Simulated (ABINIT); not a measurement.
## One-shot and iterated GW across 7 crystals

How far do iterated schemes move the gap beyond G0W0, and is the step the same for all crystals?

Gaps and energies not marked as measured are computed: ABINIT 10.8.3, plane waves, norm-conserving files.

The database entry behind the starting cell differs from later determinations by our own check (about 0.15 % long (mineral sample)), so it need not match the best structure at ambient conditions.

In doubt: a PseudoDojo file used here is known to give poor structures and forces (in some of the runs), which bears on pressures, cells, forces and phonons.

## Step 1: Method

Loops that did not settle are left out of this table. Each loop was run until the gap settled to 0.01 to 0.02 eV. evGW0 updates the levels in G alone, evGW those in G and W, QSGW levels and orbitals. Where a scheme ran at other bands or cutoff, its change from its own G0W0 step is added to the G0W0 column.

One of the inputs, for CuI (Marshite):

```
acell 3*1.0 Angstrom
rprim 
  0.000000000000 3.031500000000 3.031500000000
  3.031500000000 -0.000000000000 3.031500000000
  3.031500000000 3.031500000000 0.000000000000
ntypat 2
znucl 29 53
natom 2
typat 1 2
xred 
  0.250000000000 0.250000000000 0.250000000000
  0.000000000000 0.000000000000 0.000000000000
pp_dirpath "pseudos"
pseudos "Cu.upf, I.upf"
ecut 42
ngkpt 4 4 4
nshiftk 1
shiftk 0 0 0
kptopt 1
chksymbreak 0
istwfk *1
occopt 1
irdwfk 1
optdriver 4
nband 308
gwcalctyp 0
ecutsigx 42
symsigma 1
nkptgw 1
kptgw 
  0.0000000000 0.0000000000 0.0000000000
bdgw 
  11 17
ecuteps 8.4
irdscr 1
ppmodel 1
indata_prefix "in"
outdata_prefix "out"
tmpdata_prefix "tmp"
```

## Step 2: The crystals

| crystal | space group | atoms | Å³/atom | start | mesh | bands | screening cutoff (eV) |
| --- | --- | --- | --- | --- | --- | --- | --- |
| CuI (Marshite) | F-43m | 2 | 27.9 | PBE | 4×4×4 | 308 | 228.6 |
| BAs (F-43m) | F-43m | 2 | 13.6 | LDA | 4×4×4 | 33 | 108.8 |
| K2Te (Fm-3m) | Fm-3m | 3 | 45.1 | LDA | 2×2×2 | 76 | 87.1 |
| PbI2 (P-3m1) | P-3m1 | 3 | 41.8 | PBE | 3×3×1 | 87 | 87.1 |
| KI (Fm-3m) | Fm-3m | 2 | 44.1 | PBE | 2×2×2 | 66 | 106.1 |
| BiOCl (P4/nmm) | P4/nmm | 6 | 18.5 | PBEsol | 4×4×2 | 81 | 87.1 |
| RbCl (Pm-3m) | Pm-3m | 2 | 30.5 | LDA | 2×2×2 | 33 | 87.1 |

## Step 3: Gaps on the mesh

In eV.

| crystal | start | G0W0 | evGW0 | QSGW |
| --- | --- | --- | --- | --- |
| CuI (Marshite) | 1.09 | 1.57 | 1.70 | 2.36 |
| BAs (F-43m) | 1.35 | 1.85 | 1.92 | 1.95 |
| K2Te (Fm-3m) | 1.96 | 3.12 | - | 3.69 |
| PbI2 (P-3m1) | 2.80 | 3.55 | 3.66 | 3.82 |
| KI (Fm-3m) | 3.96 | 5.61 | 5.84 | 6.33 |
| BiOCl (P4/nmm) | 2.62 | 3.77 | - | 4.03 |
| RbCl (Pm-3m) | 4.52 | 7.26 | - | 8.37 |

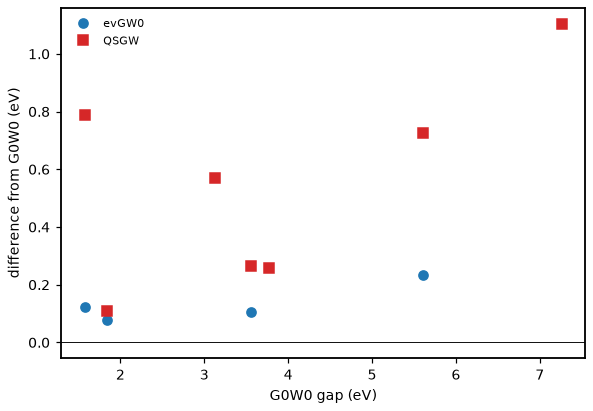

Each treatment against G0W0.

## Step 4: Differences

| treatment | crystals | mean change from G0W0 (eV) | least | most | mean change (% of the gap) |
| --- | --- | --- | --- | --- | --- |
| evGW0 | 4 | +0.14 | +0.08 | +0.23 | +5 |
| QSGW | 7 | +0.55 | +0.11 | +1.11 | +17 |

## Step 5: Summary of results

```
crystals           : 7
nearest to G0W0    : evGW0, +0.14 eV on average
farthest from G0W0 : QSGW, +0.55 eV on average
```

**Reading.** Against G0W0 the mean changes are +0.14 eV (evGW0) and +0.55 eV (QSGW). Updating W usually weakens the screening, since the gap it sees is wider. Relative to its gap, CuI (Marshite) responds most to QSGW: +0.79 eV on 1.57 eV. Vertex terms are left out. For CuI: a d shell, filled or nearly so, lies near the gap. One-shot GW converges very slowly in bands there, not always from below, and on a semilocal start the gap tends to come out low; starts rich in exact exchange can overshoot instead. The many-body steps are scalar-relativistic: spin-orbit coupling is not in them. In the updated screening the q = 0 part is built from Kohn-Sham bands under a rigid shift, the other q from the quasiparticle levels. For BiClO and PbI2: where an edge is built on 6p states of lead, bismuth or thallium, scalar-relativistic gaps usually stand too wide, by a few tenths to over one eV.

Wall times in the study that this comes from, which may hold more runs than are used here (ABINIT), on shared hosts:

| run | level | formula | atoms | k-mesh | cutoff | bands | screening cutoff | frequencies | hardware | runs | wall time |
| --- | --- | --- | --- | --- | --- | --- | --- | --- | --- | --- | --- |
| SCF | LDA | RbCl; BAs | 2 | 6×6×6 to 8×8×8 | 24 Ha to 44 Ha | – | – | – | 4 MPI ranks of Arm Neoverse V1 | 3 | 6.5 to 17 s each |
| bands | LDA | RbCl; BAs | 2 | – | 24 Ha to 44 Ha | – | – | – | 4 MPI ranks of Arm Neoverse V1 | 3 | 9 to 13 s each |
| states at fixed density | LDA | RbCl; BAs | 2 | 2×2×2 to 6×6×6 | 24 Ha to 44 Ha | 37 to 103 | – | – | 4 MPI ranks of Arm Neoverse V1 | 3 | 4.2 to 68 s each |
| screening | LDA | RbCl; BAs | 2 | 2×2×2 to 6×6×6 | 24 Ha to 44 Ha | 33 to 95 | 3.2 Ha to 6.6 Ha | plasmon pole | 4 MPI ranks of Arm Neoverse V1 | 3 | 2.7 s to 2.5 min each |
| G0W0 self-energy | LDA | RbCl; BAs | 2 | 2×2×2 to 6×6×6 | 24 Ha to 44 Ha | 33 to 95 | 3.2 Ha to 6.6 Ha | plasmon pole | 4 MPI ranks of Arm Neoverse V1 | 3 | 2.7 to 27 s each |
| QSGW self-energy, one cycle | LDA | RbCl; BAs | 2 | 2×2×2 to 4×4×4 | 24 Ha to 44 Ha | 33 to 64 | 3.2 Ha to 6.1 Ha | plasmon pole | 4 MPI ranks of Arm Neoverse V1 | 12 | 4.3 to 70 s each |
| screening, one cycle | LDA | RbCl; BAs | 2 | 2×2×2 to 6×6×6 | 24 Ha to 44 Ha | 33 to 95 | 3.2 Ha to 6.6 Ha | plasmon pole | 4 MPI ranks of Arm Neoverse V1 | 23 | 2.5 s to 2.5 min each |
| SCF | PBEsol | BiClO | 6 | 6×6×4 | 42 Ha | – | – | – | 8 MPI ranks of Intel Xeon 6975P-C (Granite Rapids) | 1 | 79 s |
| bands | PBEsol | BiClO | 6 | – | 42 Ha | – | – | – | 8 MPI ranks of Intel Xeon 6975P-C (Granite Rapids) | 1 | 65 s |
| states at fixed density | PBEsol | BiClO | 6 | 4×4×2 | 42 Ha | 89 | – | – | 8 MPI ranks of Intel Xeon 6975P-C (Granite Rapids) | 1 | 43 s |
| screening | PBEsol | BiClO | 6 | 4×4×2 | 42 Ha | 81 | 3.2 Ha | plasmon pole | 8 MPI ranks of Intel Xeon 6975P-C (Granite Rapids) | 1 | 60 s |
| G0W0 self-energy | PBEsol | BiClO | 6 | 4×4×2 | 42 Ha | 81 | 3.2 Ha | plasmon pole | 8 MPI ranks of Intel Xeon 6975P-C (Granite Rapids) | 1 | 8.6 s |
| QSGW self-energy, one cycle | PBEsol | BiClO | 6 | 4×4×2 | 42 Ha | 81 | 3.2 Ha | plasmon pole | 8 MPI ranks of Intel Xeon 6975P-C (Granite Rapids) | 8 | 3.1 to 3.3 min each |
| screening, one cycle | PBEsol | BiClO | 6 | 4×4×2 | 42 Ha | 81 | 3.2 Ha | plasmon pole | 8 MPI ranks of Intel Xeon 6975P-C (Granite Rapids) | 14 | 25 to 37 s each |
| SCF | PBE | KI; PbI2 | 2 to 3 | 3×3×4 to 6×6×6 | 33 Ha to 34 Ha | – | – | – | 4 MPI ranks of Arm Neoverse V2 | 3 | 10 to 44 s each |
| bands | PBE | KI; PbI2 | 2 to 3 | – | 33 Ha to 34 Ha | – | – | – | 4 MPI ranks of Arm Neoverse V2 | 3 | 20 to 63 s each |
| states at fixed density | PBE | KI; PbI2 | 2 to 3 | 2×2×2 to 4×4×4 | 33 Ha to 34 Ha | 72 to 166 | – | – | 4 MPI ranks of Arm Neoverse V2 | 3 | 11 to 89 s each |
| screening | PBE | KI; PbI2 | 2 to 3 | 2×2×2 to 4×4×4 | 33 Ha to 34 Ha | 66 to 152 | 3.9 Ha to 5 Ha | plasmon pole | 4 MPI ranks of Arm Neoverse V2 | 3 | 3.4 to 69 s each |
| G0W0 self-energy | PBE | KI; PbI2 | 2 to 3 | 2×2×2 to 4×4×4 | 33 Ha to 34 Ha | 66 to 152 | 3.9 Ha to 5 Ha | plasmon pole | 4 MPI ranks of Arm Neoverse V2 | 3 | 3.2 to 14 s each |
| QSGW self-energy, one cycle | PBE | KI | 2 | 4×4×4 | 33 Ha | 151 | 5 Ha | plasmon pole | 4 MPI ranks of Arm Neoverse V2 | 5 | 9 to 9.2 min each |
| screening, one cycle | PBE | KI; PbI2 | 2 to 3 | 2×2×2 to 4×4×4 | 33 Ha to 34 Ha | 66 to 152 | 3.9 Ha to 5 Ha | plasmon pole | 4 MPI ranks of Arm Neoverse V2 | 20 | 2.7 to 44 s each |
| SCF | PBE | KI; PbI2 | 2 to 3 | 6×6×4 to 6×6×6 | 33 Ha to 34 Ha | – | – | – | 4 MPI ranks of Intel Xeon Platinum 8259CL at 2.50GHz (Skylake/Cascade Lake) | 2 | 16 s to 4 min each |
| bands | PBE | KI; PbI2 | 2 to 3 | – | 33 Ha to 34 Ha | – | – | – | 4 MPI ranks of Intel Xeon Platinum 8259CL at 2.50GHz (Skylake/Cascade Lake) | 2 | 30 s to 3.8 min each |
| states at fixed density | PBE | KI | 2 | 2×2×2 | 33 Ha | 48 | – | – | 3 MPI ranks of Intel Xeon Platinum 8259CL at 2.50GHz (Skylake/Cascade Lake) | 1 | 11 s |
| screening | PBE | KI; PbI2 | 2 to 3 | 2×2×2 to 3×3×2 | 33 Ha to 34 Ha | 44 to 108 | 3.2 Ha | plasmon pole | 4 MPI ranks of Intel Xeon Platinum 8259CL at 2.50GHz (Skylake/Cascade Lake) | 2 | 4.2 to 70 s each |
| G0W0 self-energy | PBE | KI; PbI2 | 2 to 3 | 2×2×2 to 3×3×2 | 33 Ha to 34 Ha | 44 to 108 | 3.2 Ha | plasmon pole | 4 MPI ranks of Intel Xeon Platinum 8259CL at 2.50GHz (Skylake/Cascade Lake) | 2 | 4.3 to 16 s each |
| QSGW self-energy, one cycle | PBE | KI; PbI2 | 2 to 3 | 2×2×2 to 3×3×2 | 33 Ha to 34 Ha | 44 to 108 | 3.2 Ha | plasmon pole | 4 MPI ranks of Intel Xeon Platinum 8259CL at 2.50GHz (Skylake/Cascade Lake) | 11 | 11 s to 2.8 min each |
| screening, one cycle | PBE | KI; PbI2 | 2 to 3 | 2×2×2 to 3×3×2 | 33 Ha to 34 Ha | 44 to 108 | 3.2 Ha | plasmon pole | 4 MPI ranks of Intel Xeon Platinum 8259CL at 2.50GHz (Skylake/Cascade Lake) | 18 | 3.7 to 46 s each |
| evGW0 self-energy, one cycle | PBE | KI; PbI2 | 2 to 3 | 2×2×2 to 3×3×2 | 33 Ha to 34 Ha | 66 to 152 | 3.9 Ha | plasmon pole | 4 MPI ranks of Arm Neoverse V2 | 7 | 8.4 to 89 s each |
| evGW self-energy, one cycle | PBE | KI; PbI2 | 2 to 3 | 2×2×2 to 3×3×2 | 33 Ha to 34 Ha | 66 to 152 | 3.9 Ha | plasmon pole | 4 MPI ranks of Arm Neoverse V2 | 6 | 8.3 to 89 s each |
| SCF | PBE | PbI2; CuI | 2 to 3 | 3×3×4 to 6×6×6 | 34 Ha to 42 Ha | – | – | – | 4 MPI ranks of Arm Neoverse V1 | 3 | 20 s to 1.9 min each |
| bands | PBE | PbI2; CuI | 2 to 3 | – | 34 Ha to 42 Ha | – | – | – | 4 MPI ranks of Arm Neoverse V1 | 3 | 21 s to 2.3 min each |
| states at fixed density | PBE | PbI2; CuI | 2 to 3 | 3×3×2 to 4×4×4 | 34 Ha to 42 Ha | 147 to 296 | – | – | 4 MPI ranks of Arm Neoverse V1 | 2 | 2.5 to 4.6 min each |
| screening | PBE | PbI2; CuI | 2 to 3 | 3×3×1 to 4×4×4 | 34 Ha to 42 Ha | 87 to 270 | 3.2 Ha to 6 Ha | plasmon pole | 4 MPI ranks of Arm Neoverse V1 | 3 | 15 s to 3.1 min each |
| G0W0 self-energy | PBE | PbI2; CuI | 2 to 3 | 3×3×1 to 4×4×4 | 34 Ha to 42 Ha | 87 to 270 | 3.2 Ha to 6 Ha | plasmon pole | 4 MPI ranks of Arm Neoverse V1 | 3 | 7 to 49 s each |
| evGW0 self-energy, one cycle | PBE | PbI2 | 3 | 3×3×2 | 34 Ha | 270 | 4.8 Ha | plasmon pole | 4 MPI ranks of Arm Neoverse V1 | 3 | 6.1 min each |
| screening, one cycle | PBE | PbI2; CuI | 2 to 3 | 3×3×1 to 4×4×4 | 34 Ha to 42 Ha | 87 to 270 | 3.2 Ha to 6 Ha | plasmon pole | 4 MPI ranks of Arm Neoverse V1 | 28 | 6.1 s to 1.7 min each |
| evGW self-energy, one cycle | PBE | PbI2 | 3 | 3×3×2 | 34 Ha | 270 | 4.8 Ha | plasmon pole | 4 MPI ranks of Arm Neoverse V1 | 3 | 6.1 min each |
| states at fixed density | PBE | PbI2 | 3 | 3×3×2 | 34 Ha | 118 | – | – | 4 MPI ranks of Intel Xeon Platinum 8259CL at 2.50GHz (Skylake/Cascade Lake) | 1 | 2.1 min |
| SCF | PBE | PbI2 | 3 | 6×6×4 | 34 Ha | – | – | – | 8 MPI ranks of Arm Neoverse V2 | 1 | 55 s |
| bands | PBE | PbI2 | 3 | – | 34 Ha | – | – | – | 8 MPI ranks of Arm Neoverse V2 | 1 | 67 s |
| states at fixed density | PBE | PbI2 | 3 | 3×3×2 | 34 Ha | 129 | – | – | 8 MPI ranks of Arm Neoverse V2 | 1 | 42 s |
| screening | PBE | PbI2 | 3 | 3×3×2 | 34 Ha | 119 | 3.9 Ha | plasmon pole | 8 MPI ranks of Arm Neoverse V2 | 1 | 32 s |
| G0W0 self-energy | PBE | PbI2 | 3 | 3×3×2 | 34 Ha | 119 | 3.9 Ha | plasmon pole | 8 MPI ranks of Arm Neoverse V2 | 1 | 8.1 s |
| evGW0 self-energy, one cycle | PBE | PbI2 | 3 | 3×3×2 | 34 Ha | 119 | 3.9 Ha | plasmon pole | 8 MPI ranks of Arm Neoverse V2 | 3 | 40 to 43 s each |
| screening, one cycle | PBE | PbI2 | 3 | 3×3×2 | 34 Ha | 119 | 3.9 Ha | plasmon pole | 8 MPI ranks of Arm Neoverse V2 | 6 | 14 to 19 s each |
| evGW self-energy, one cycle | PBE | PbI2 | 3 | 3×3×2 | 34 Ha | 119 | 3.9 Ha | plasmon pole | 8 MPI ranks of Arm Neoverse V2 | 3 | 40 to 44 s each |
| SCF | PBE | PbI2 | 3 | 6×6×4 | 34 Ha | – | – | – | 8 MPI ranks of AMD EPYC 9R45 (Zen 5) | 1 | 36 s |
| bands | PBE | PbI2 | 3 | – | 34 Ha | – | – | – | 8 MPI ranks of AMD EPYC 9R45 (Zen 5) | 1 | 46 s |
| states at fixed density | PBE | PbI2 | 3 | 3×3×2 | 34 Ha | 199 | – | – | 8 MPI ranks of AMD EPYC 9R45 (Zen 5) | 1 | 54 s |
| screening | PBE | PbI2 | 3 | 3×3×2 | 34 Ha | 181 | 4 Ha | plasmon pole | 8 MPI ranks of AMD EPYC 9R45 (Zen 5) | 1 | 26 s |
| G0W0 self-energy | PBE | PbI2 | 3 | 3×3×2 | 34 Ha | 181 | 4 Ha | plasmon pole | 8 MPI ranks of AMD EPYC 9R45 (Zen 5) | 1 | 7.9 s |
| QSGW self-energy, one cycle | PBE | PbI2 | 3 | 3×3×2 | 34 Ha | 181 | 4 Ha | plasmon pole | 8 MPI ranks of AMD EPYC 9R45 (Zen 5) | 5 | 42 to 44 s each |
| screening, one cycle | PBE | PbI2 | 3 | 3×3×2 | 34 Ha | 181 | 4 Ha | plasmon pole | 8 MPI ranks of AMD EPYC 9R45 (Zen 5) | 8 | 14 to 17 s each |
| states at fixed density | PBE | PbI2 | 3 | 3×3×1 | 34 Ha | 95 | – | – | 3 MPI ranks of Arm Neoverse V1 | 1 | 29 s |
| QSGW self-energy, one cycle | PBE | PbI2; CuI | 2 to 3 | 3×3×1 to 4×4×4 | 34 Ha to 42 Ha | 87 to 139 | 3.2 Ha to 6 Ha | plasmon pole | 4 MPI ranks of Arm Neoverse V1 | 13 | 19 s to 7.4 min each |
| SCF | LDA | K2Te | 3 | 4×4×4 | 39 Ha | – | – | – | 8 MPI ranks of Arm Neoverse V1 | 1 | 17 s |
| bands | LDA | K2Te | 3 | – | 39 Ha | – | – | – | 8 MPI ranks of Arm Neoverse V1 | 1 | 53 s |
| states at fixed density | LDA | K2Te | 3 | 2×2×2 | 39 Ha | 82 | – | – | 3 MPI ranks × 2 threads of Arm Neoverse V1 | 1 | 18 s |
| screening | LDA | K2Te | 3 | 2×2×2 | 39 Ha | 76 | 3.2 Ha | plasmon pole | 8 MPI ranks of Arm Neoverse V1 | 1 | 7.3 s |
| G0W0 self-energy | LDA | K2Te | 3 | 2×2×2 | 39 Ha | 76 | 3.2 Ha | plasmon pole | 8 MPI ranks of Arm Neoverse V1 | 1 | 5.5 s |
| QSGW self-energy, one cycle | LDA | K2Te | 3 | 2×2×2 | 39 Ha | 76 | 3.2 Ha | plasmon pole | 8 MPI ranks of Arm Neoverse V1 | 6 | 12 s each |
| screening, one cycle | LDA | K2Te | 3 | 2×2×2 | 39 Ha | 76 | 3.2 Ha | plasmon pole | 8 MPI ranks of Arm Neoverse V1 | 10 | 4.6 to 6 s each |
| evGW0 self-energy, one cycle | LDA | BAs | 2 | 6×6×6 | 44 Ha | 95 | 6.6 Ha | plasmon pole | 4 MPI ranks of Arm Neoverse V1 | 3 | 6.3 min each |
| evGW self-energy, one cycle | LDA | BAs | 2 | 6×6×6 | 44 Ha | 95 | 6.6 Ha | plasmon pole | 4 MPI ranks of Arm Neoverse V1 | 2 | 6.3 to 6.4 min each |
| SCF | LDA | BAs | 2 | 8×8×8 | 44 Ha | – | – | – | 4 MPI ranks of Intel Xeon Platinum 8488C (Sapphire Rapids) | 1 | 12 s |
| bands | LDA | BAs | 2 | – | 44 Ha | – | – | – | 4 MPI ranks of Intel Xeon Platinum 8488C (Sapphire Rapids) | 1 | 10 s |
| states at fixed density | LDA | BAs | 2 | 4×4×4 | 44 Ha | 37 | – | – | 4 MPI ranks of Intel Xeon Platinum 8488C (Sapphire Rapids) | 1 | 4.7 s |
| screening | LDA | BAs | 2 | 4×4×4 | 44 Ha | 33 | 4 Ha | plasmon pole | 4 MPI ranks of Intel Xeon Platinum 8488C (Sapphire Rapids) | 1 | 4 s |
| G0W0 self-energy | LDA | BAs | 2 | 4×4×4 | 44 Ha | 33 | 4 Ha | plasmon pole | 4 MPI ranks of Intel Xeon Platinum 8488C (Sapphire Rapids) | 1 | 2.8 s |
| QSGW self-energy, one cycle | LDA | BAs | 2 | 4×4×4 | 44 Ha | 33 | 4 Ha | plasmon pole | 4 MPI ranks of Intel Xeon Platinum 8488C (Sapphire Rapids) | 5 | 40 to 42 s each |
| screening, one cycle | LDA | BAs | 2 | 4×4×4 | 44 Ha | 33 | 4 Ha | plasmon pole | 4 MPI ranks of Intel Xeon Platinum 8488C (Sapphire Rapids) | 7 | 2.4 to 3.8 s each |
| SCF | PBE | CuI | 2 | 6×6×6 | 42 Ha | – | – | – | 8 MPI ranks of Arm Neoverse V1 | 1 | 11 s |
| bands | PBE | CuI | 2 | – | 42 Ha | – | – | – | 8 MPI ranks of Arm Neoverse V1 | 1 | 13 s |
| states at fixed density | PBE | CuI | 2 | 4×4×4 | 42 Ha | 316 | – | – | 8 MPI ranks of Arm Neoverse V1 | 1 | 84 s |
| screening | PBE | CuI | 2 | 4×4×4 | 42 Ha | 308 | 8.4 Ha | plasmon pole | 8 MPI ranks of Arm Neoverse V1 | 1 | 1.9 min |
| G0W0 self-energy | PBE | CuI | 2 | 4×4×4 | 42 Ha | 308 | 8.4 Ha | plasmon pole | 8 MPI ranks of Arm Neoverse V1 | 1 | 21 s |
| evGW0 self-energy, one cycle | PBE | CuI | 2 | 4×4×4 | 42 Ha | 308 | 8.4 Ha | plasmon pole | 8 MPI ranks of Arm Neoverse V1 | 3 | 15 min each |
| screening, one cycle | PBE | CuI | 2 | 4×4×4 | 42 Ha | 308 | 8.4 Ha | plasmon pole | 8 MPI ranks of Arm Neoverse V1 | 4 | 14 s to 1.9 min each |
| evGW self-energy, one cycle | PBE | CuI | 2 | 4×4×4 | 42 Ha | 308 | 8.4 Ha | plasmon pole | 8 MPI ranks of Arm Neoverse V1 | 1 | 15 min |

Each time is that of one step. Some steps read the files of earlier runs, which need not all be listed here.

[Logs are printed without paths, hosts, clocks, repeated set-up lines and the standing remarks that a program may print on its own settings, such as how far it seeks lower states.]

[Left out beforehand: crystals with runaway screening, known faults of the files or negative or very small gaps, and measured values struck by readers.]

[Hosts, paths, dates, database ids (printed as entryN), source tags and the programs' standing remarks are cut or masked in the printed files.]
